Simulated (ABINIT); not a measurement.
# The band structure of AgBr

Bromargyrite (AgBr), cubic, space group Fm3̄m (No. 225); a = 5.774 Å. These bands were taken from a PBE calculation by ABINIT (a plane-wave cutoff of 1007 eV). Dots are the computed points. Zero is the top of the valence band.

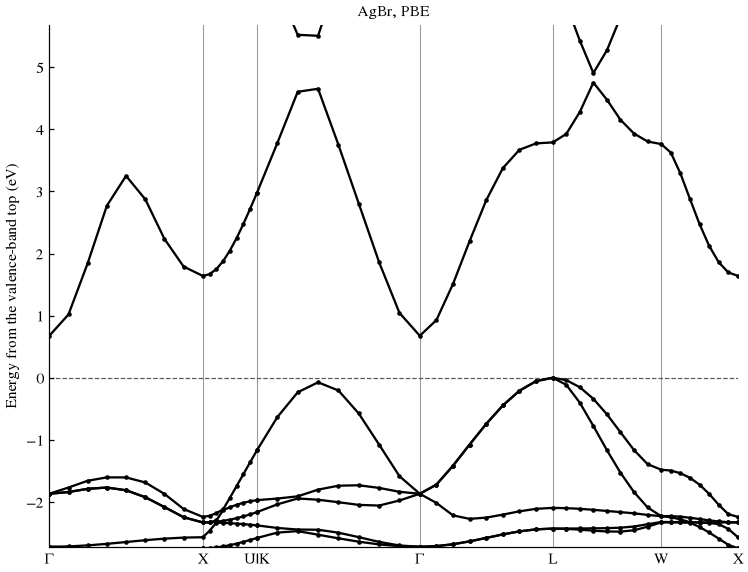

## Read from the plot

1. Where on the path is the highest filled state?
2. Where does the lowest empty state lie?
3. Is the gap on this path direct, and how large is it?

## Answers

1. At L.
2. At Γ.
3. Indirect, 0.68 eV; the smallest vertical gap is 2.54 eV.

Gaps from PBE tend to fall short of measured ones, often by a third or more. Spin–orbit coupling isn't included.

Measured cost of this study's runs, whether or not they are used above (ABINIT, PBE, AgBr, 2 atoms, cutoff 37 Ha), all on 8 MPI ranks of Arm Neoverse V2, shared host:

| run | k-mesh | wall time |
| --- | --- | --- |
| SCF | 6×6×6 | 6.1 s |
| bands | – | 8.9 s |

Each time is that of one step. Some steps read the files of earlier runs, which need not all be listed here.
